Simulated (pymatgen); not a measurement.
# Replacing F by Cl in Ba₂ZnF₆: what the powder lines tell

Ba₂ZnF₆ (space group I4/mmm, No. 139), with a = 4.200 Å and c = 16.339 Å (computed by DFT). Kinematic patterns for Cu Kα radiation (1.5418 Å), with 5 %, 20 % and 50 % of the F atoms replaced at random by Cl. Each pattern is scaled to its strongest line.

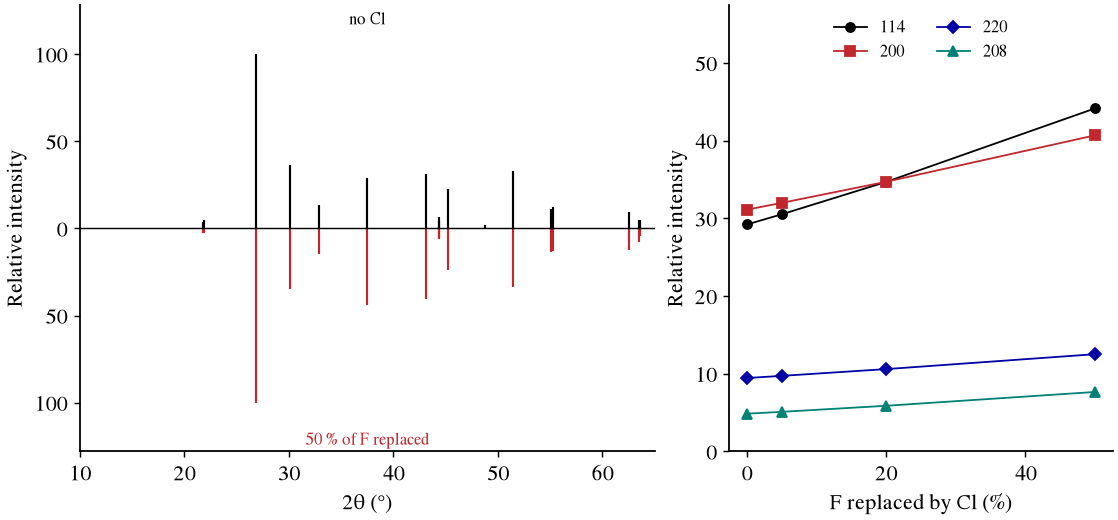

(114) at 37.44° changes most, from 29 % of the strongest line to 44 %. Cl has 17 electrons, F 9, so the site scatters X-rays more strongly, and lines in which it adds to or cancels the other atoms grow or fade. The cell was kept fixed, so the lines stay where they are; in a real solid solution the lattice constants would change too and shift them. The run says nothing on whether this crystal structure is the stable one.

Wall times of the underlying runs (pymatgen, X-ray powder pattern, Ba2ZnF6): 4 runs, 1.2 to 1.3 s each, on 1 thread of Arm Neoverse V2, shared host.
